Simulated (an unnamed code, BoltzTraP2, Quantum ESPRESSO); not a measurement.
## Quantum ESPRESSO and the unnamed code on the carriers of AlP

How far can the band-edge numbers of AlP be trusted? Compute them twice, with different programs.

Main program and level: Quantum ESPRESSO 7.5 and the unnamed code; DFT LDA, scalar-relativistic, plane waves, GBRV ultrasoft pseudopotentials, in the first sound run; inputs show where later runs differ.

The database entry behind the starting cell differs from later determinations by our own check (0.1 to 0.3 % short, probably kX units), so it need not match the best structure at ambient conditions.

## 1. Set-up

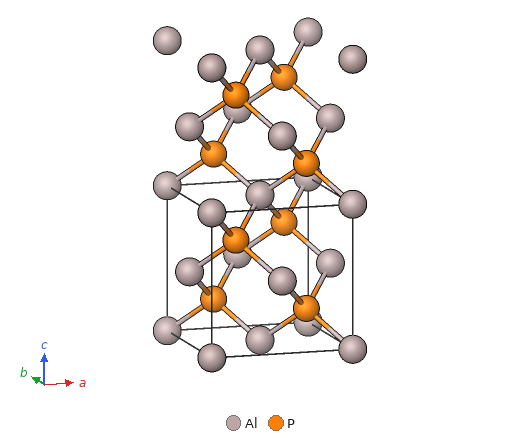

The starting structure, seen slightly off an axis (aluminium light grey, phosphorus orange). 1×1×2 cells are drawn. This picture shows the conventional cell, with its axes. Bonds to atoms that aren't drawn are left out. Some periodic images of atoms are drawn too.

## 2. Ground state, Quantum ESPRESSO

The self-consistent density of the unstrained cell, on which its band runs build.

The input, scf.in:

```
&control
   calculation = 'scf'
   prefix = 'x'
   outdir = './tmp'
   pseudo_dir = './pseudo'
   tprnfor = .true.
   tstress = .true.
/
&system
   ibrav = 0
   nat = 2
   ntyp = 2
   ecutwfc = 40.0
   ecutrho = 240.0
   occupations = 'fixed'
   nbnd = 6
/
&electrons
   conv_thr = 1.0d-12
   mixing_beta = 0.7
   electron_maxstep = 100
/
ATOMIC_SPECIES
 Al     26.9815  Al.upf
 P      30.9738  P.upf
CELL_PARAMETERS angstrom
     0.000000000    2.725500000    2.725500000
     2.725500000    0.000000000    2.725500000
     2.725500000    2.725500000    0.000000000
ATOMIC_POSITIONS crystal
 Al     0.000000000   0.000000000   0.000000000
 P      0.250000000   0.250000000   0.250000000
K_POINTS automatic
 8 8 8 0 0 0
```

Started as:

```console
OMP_NUM_THREADS=1 mpirun -n 4 pw.x -nk 4 -in scf.in > scf.out
```

The program printed:

```text
Program PWSCF v.7.5

     This program is part of the open-source Quantum ESPRESSO suite
     for quantum simulation of materials; please cite
         "P. Giannozzi et al., J. Phys.:Condens. Matter 21 395502 (2009);
         "P. Giannozzi et al., J. Phys.:Condens. Matter 29 465901 (2017);
         "P. Giannozzi et al., J. Chem. Phys. 152 154105 (2020);
     in publications or presentations arising from this work. More details at

     Message from routine setup:
     using ibrav=0 with symmetry is DISCOURAGED, use correct ibrav instead

     G-vector sticks info
     --------------------
     sticks:   dense  smooth     PW     G-vecs:    dense   smooth      PW
     Sum         871     583    187                17153     9377    1639

     Using Slab Decomposition

     bravais-lattice index     =            0
     lattice parameter (alat)  =       7.2838  a.u.
     unit-cell volume          =     273.2531 (a.u.)^3
     number of atoms/cell      =            2
     number of atomic types    =            2
     number of electrons       =         8.00
     number of Kohn-Sham states=            6
     kinetic-energy cutoff     =      40.0000  Ry
     charge density cutoff     =     240.0000  Ry
     scf convergence threshold =      1.0E-12
     mixing beta               =       0.7000
     number of iterations used =            8  plain     mixing
     Exchange-correlation=  SLA  PZ   NOGX NOGC
                           (   1   1   0   0   0   0   0)

     celldm(1)=   7.283834  celldm(2)=   0.000000  celldm(3)=   0.000000
     celldm(4)=   0.000000  celldm(5)=   0.000000  celldm(6)=   0.000000

     crystal axes: (cart. coord. in units of alat)
               a(1) = (   0.000000   0.707107   0.707107 )
               a(2) = (   0.707107   0.000000   0.707107 )
               a(3) = (   0.707107   0.707107   0.000000 )

     reciprocal axes: (cart. coord. in units 2 pi/alat)
               b(1) = ( -0.707107  0.707107  0.707107 )
               b(2) = (  0.707107 -0.707107  0.707107 )
               b(3) = (  0.707107  0.707107 -0.707107 )

     PseudoPot. # 1 for Al read from file:
     ./pseudo/Al.upf
     Pseudo is Ultrasoft + core correction, Zval =  3.0
     Using radial grid of  893 points,  3 beta functions with:
                l(1) =   0
                l(2) =   1
                l(3) =   2
     Q(r) pseudized with  8 coefficients,  rinner =    0.900   0.900   0.900
                                                       0.900   0.900

     PseudoPot. # 2 for P  read from file:
     ./pseudo/P.upf
     Pseudo is Ultrasoft + core correction, Zval =  5.0
     Using radial grid of  903 points,  6 beta functions with:
                l(1) =   0
                l(2) =   0
                l(3) =   1
                l(4) =   1
                l(5) =   2
                l(6) =   2
     Q(r) pseudized with  8 coefficients,  rinner =    1.300   1.300   1.300
                                                       1.300   1.300

     atomic species   valence    mass     pseudopotential
     Al                3.00    26.98150     Al( 1.00)
     P                 5.00    30.97380     P ( 1.00)

     24 Sym. Ops. (no inversion) found

   Cartesian axes

     site n.     atom                  positions (alat units)
         1        Al     tau(   1) = (   0.0000000   0.0000000   0.0000000  )
         2        P      tau(   2) = (   0.3535534   0.3535534   0.3535534  )

     number of k points=    29
                       cart. coord. in units 2pi/alat
        k(    1) = (   0.0000000   0.0000000   0.0000000), wk =   0.0039062
        k(    2) = (   0.0883883   0.0883883  -0.0883883), wk =   0.0312500
        k(    3) = (   0.1767767   0.1767767  -0.1767767), wk =   0.0312500
        k(    4) = (   0.2651650   0.2651650  -0.2651650), wk =   0.0312500
        k(    5) = (  -0.3535534  -0.3535534   0.3535534), wk =   0.0156250
        k(    6) = (   0.1767767   0.0000000   0.0000000), wk =   0.0234375
        k(    7) = (   0.2651650   0.0883883  -0.0883883), wk =   0.0937500
        k(    8) = (   0.3535534   0.1767767  -0.1767767), wk =   0.0937500
        k(    9) = (  -0.2651650  -0.4419417   0.4419417), wk =   0.0937500
        k(   10) = (  -0.1767767  -0.3535534   0.3535534), wk =   0.0937500
        k(   11) = (  -0.0883883  -0.2651650   0.2651650), wk =   0.0937500
        k(   12) = (   0.0000000  -0.1767767   0.1767767), wk =   0.0468750
        k(   13) = (   0.3535534   0.0000000   0.0000000), wk =   0.0234375
        k(   14) = (   0.4419417   0.0883883  -0.0883883), wk =   0.0937500
        k(   15) = (  -0.1767767  -0.5303301   0.5303301), wk =   0.0937500
        k(   16) = (  -0.0883883  -0.4419417   0.4419417), wk =   0.0937500
[...]
k(   22) = (   0.3535534   0.1767767   0.0000000), wk =   0.0937500
        k(   23) = (  -0.2651650  -0.4419417   0.6187184), wk =   0.1875000
        k(   24) = (  -0.1767767  -0.3535534   0.5303301), wk =   0.0937500
        k(   25) = (  -0.1767767  -0.5303301   0.7071068), wk =   0.0937500
        k(   26) = (  -0.0883883  -0.4419417   0.6187184), wk =   0.1875000
        k(   27) = (   0.0000000  -0.3535534   0.5303301), wk =   0.0937500
        k(   28) = (  -0.7071068   0.1767767  -0.0000000), wk =   0.0468750
        k(   29) = (  -0.7071068   0.3535534   0.0000000), wk =   0.0234375

     Dense  grid:    17153 G-vectors     FFT dimensions: (  36,  36,  36)

     Smooth grid:     9377 G-vectors     FFT dimensions: (  30,  30,  30)

     Initial potential from superposition of free atoms

     starting charge       7.9977, renormalised to       8.0000
     Starting wfcs are    8 randomized atomic wfcs

     per-process dynamical memory:    17.4 Mb

     Self-consistent Calculation

     iteration #  1     ecut=    40.00 Ry     beta= 0.70
     Davidson diagonalization with overlap
     ethr =  1.00E-02,  avg # of iterations =  3.3

     total energy              =     -22.27082522 Ry
     estimated scf accuracy    <       0.09289590 Ry

     iteration #  2     ecut=    40.00 Ry     beta= 0.70
     Davidson diagonalization with overlap
     ethr =  1.16E-03,  avg # of iterations =  2.1

     total energy              =     -22.29061318 Ry
     estimated scf accuracy    <       0.01510565 Ry

     iteration #  3     ecut=    40.00 Ry     beta= 0.70
     Davidson diagonalization with overlap
     ethr =  1.89E-04,  avg # of iterations =  2.5

     total energy              =     -22.29319424 Ry
     estimated scf accuracy    <       0.00042955 Ry

     iteration #  4     ecut=    40.00 Ry     beta= 0.70
     Davidson diagonalization with overlap
     ethr =  5.37E-06,  avg # of iterations =  5.9

     total energy              =     -22.29322624 Ry
     estimated scf accuracy    <       0.00004369 Ry

     iteration #  5     ecut=    40.00 Ry     beta= 0.70
     Davidson diagonalization with overlap
     ethr =  5.46E-07,  avg # of iterations =  4.1

     total energy              =     -22.29324514 Ry
     estimated scf accuracy    <       0.00000109 Ry

     iteration #  6     ecut=    40.00 Ry     beta= 0.70
     Davidson diagonalization with overlap
     ethr =  1.36E-08,  avg # of iterations =  5.0

     total energy              =     -22.29324853 Ry
     estimated scf accuracy    <       0.00000002 Ry

     iteration #  7     ecut=    40.00 Ry     beta= 0.70
     Davidson diagonalization with overlap
     ethr =  2.73E-10,  avg # of iterations =  4.5

     total energy              =     -22.29324856 Ry
     estimated scf accuracy    <          4.6E-10 Ry

     iteration #  8     ecut=    40.00 Ry     beta= 0.70
     Davidson diagonalization with overlap
     ethr =  5.70E-12,  avg # of iterations =  5.3

     total energy              =     -22.29324856 Ry
     estimated scf accuracy    <          1.2E-10 Ry

     iteration #  9     ecut=    40.00 Ry     beta= 0.70
     Davidson diagonalization with overlap
     ethr =  1.50E-12,  avg # of iterations =  2.1

     total energy              =     -22.29324856 Ry
     estimated scf accuracy    <          6.8E-12 Ry

     iteration # 10     ecut=    40.00 Ry     beta= 0.70
     Davidson diagonalization with overlap
     ethr =  1.00E-13,  avg # of iterations =  3.5

     End of self-consistent calculation

          k = 0.0000 0.0000 0.0000 (  1211 PWs)   bands (ev):

    -6.6916   4.8770   4.8770   4.8770   7.9882   9.3297

          k = 0.0884 0.0884-0.0884 (  1185 PWs)   bands (ev):

    -6.5170   3.6193   4.7239   4.7239   8.4254   9.6161

          k = 0.1768 0.1768-0.1768 (  1176 PWs)   bands (ev):

    -6.0246   1.6410   4.4218   4.4218   8.0448   9.9266

          k = 0.2652 0.2652-0.2652 (  1167 PWs)   bands (ev):

    -5.3588  -0.0256   4.1815   4.1815   7.6661   9.7419

          k =-0.3536-0.3536 0.3536 (  1170 PWs)   bands (ev):

    -4.9778  -0.7525   4.0946   4.0946   7.5302   9.5999

          k = 0.1768 0.0000 0.0000 (  1179 PWs)   bands (ev):

    -6.4585   3.7340   4.3904   4.3904   8.6966   9.1121

          k = 0.2652 0.0884-0.0884 (  1170 PWs)   bands (ev):

    -6.0696   2.2092   4.0137   4.0807   8.4723   9.5230

          k = 0.3536 0.1768-0.1768 (  1174 PWs)   bands (ev):

    -5.4452   0.5241   3.6260   3.8009   8.2485   9.6530

          k =-0.2652-0.4419 0.4419 (  1168 PWs)   bands (ev):

    -4.9098  -0.5371   3.2486   3.8192   8.1519   9.4548

          k =-0.1768-0.3536 0.3536 (  1160 PWs)   bands (ev):

    -5.0441  -0.2912   3.0956   4.0530   8.3147   9.5619

          k =-0.0884-0.2652 0.2652 (  1167 PWs)   bands (ev):

    -5.6710   1.0514   3.2463   4.4175   8.6795   9.8887

          k = 0.0000-0.1768 0.1768 (  1169 PWs)   bands (ev):

    -6.2350   2.6445   3.8358   4.7282   8.9831   9.4702

          k = 0.3536 0.0000 0.0000 (  1174 PWs)   bands (ev):

    -5.7953   1.9374   3.5558   3.5558   7.5961   8.8332

          k = 0.4419 0.0884-0.0884 (  1168 PWs)   bands (ev):

    -5.2664   0.8413   2.9335   3.2881   7.4972   8.7379

          k =-0.1768-0.5303 0.5303 (  1168 PWs)   bands (ev):

    -4.7112  -0.1069   2.1479   3.2917   7.5338  10.0703

          k =-0.0884-0.4419 0.4419 (  1164 PWs)   bands (ev):

    -4.6226  -0.2149   1.7089   3.5619   7.8680  10.9039

          k = 0.0000-0.3536 0.3536 (  1171 PWs)   bands (ev):

[...]
k = 0.5303-0.0000 0.0000 (  1162 PWs)   bands (ev):

[...]
k =-0.0884-0.6187 0.6187 (  1166 PWs)   bands (ev):

[...]
k = 0.0000-0.5303 0.5303 (  1154 PWs)   bands (ev):

[...]
k =-0.7071 0.0000 0.0000 (  1162 PWs)   bands (ev):

[...]
k = 0.3536 0.1768 0.0000 (  1169 PWs)   bands (ev):

[...]
k =-0.2652-0.4419 0.6187 (  1162 PWs)   bands (ev):

[...]
k =-0.1768-0.3536 0.5303 (  1164 PWs)   bands (ev):

[...]
k =-0.1768-0.5303 0.7071 (  1171 PWs)   bands (ev):

    -4.7612   0.2002   2.3106   2.8343   7.7543   8.6578

          k =-0.0884-0.4419 0.6187 (  1169 PWs)   bands (ev):

    -4.3924  -0.1579   1.6135   2.6618   8.1498  10.0110

          k = 0.0000-0.3536 0.5303 (  1166 PWs)   bands (ev):

    -4.5202  -0.0208   1.4569   2.9941   8.6156  10.3859

          k =-0.7071 0.1768-0.0000 (  1160 PWs)   bands (ev):

    -4.2749  -0.3509   2.1640   2.3069   7.4110   8.3308

          k =-0.7071 0.3536 0.0000 (  1176 PWs)   bands (ev):

    -4.2480  -0.1234   1.6305   1.9836   9.1053  10.7020

     highest occupied, lowest unoccupied level (ev):     4.8770    6.3113

!    total energy              =     -22.29324856 Ry
     estimated scf accuracy    <          2.5E-13 Ry

     The total energy is the sum of the following terms:
     one-electron contribution =       3.52295886 Ry
     hartree contribution      =       1.83292016 Ry
     xc contribution           =     -10.18041705 Ry
     ewald contribution        =     -17.46871052 Ry

     convergence has been achieved in  10 iterations

     Forces acting on atoms (cartesian axes, Ry/au):

     atom    1 type  1   force =     0.00000000    0.00000000    0.00000000
     atom    2 type  2   force =    -0.00000000   -0.00000000    0.00000000

     Total force =     0.000000     Total SCF correction =     0.000000

     Computing stress (Cartesian axis) and pressure

          total   stress  (Ry/bohr**3)                   (kbar)     P=       -9.02
  -0.00006130   0.00000000  -0.00000000           -9.02        0.00       -0.00
   0.00000000  -0.00006130   0.00000000            0.00       -9.02        0.00
   0.00000000   0.00000000  -0.00006130            0.00        0.00       -9.02

     Writing all to output data dir ./tmp/x.save/ :
     XML data file, charge density, pseudopotentials, collected wavefunctions

   JOB DONE.
```

The job ended after 2.3 s (4 MPI ranks of Arm Neoverse V2, shared host; peak memory 0.08 GiB).

This step gave:

```yaml
free_energy: -303.3151 eV
energy_per_atom: -151.6575 eV
volume_per_atom: 20.25 Å³
pressure: -0.9020 GPa
gap_on_the_ground_state_mesh: 1.434 eV
```

At this level the gap is 1.43 eV on the k-mesh of the self-consistent run, which can miss the band edges.

(Part 1 of 4 ends here.)

[Launcher and loader lines and one remark on files are left out of these logs.]

[Logs are printed without paths, hosts, clocks, repeated set-up lines and the standing remarks that a program may print on its own settings, such as how far it seeks lower states.]

[Hosts, paths, dates, database ids (printed as entryN), source tags and the programs' standing remarks are cut or masked in the printed files.]
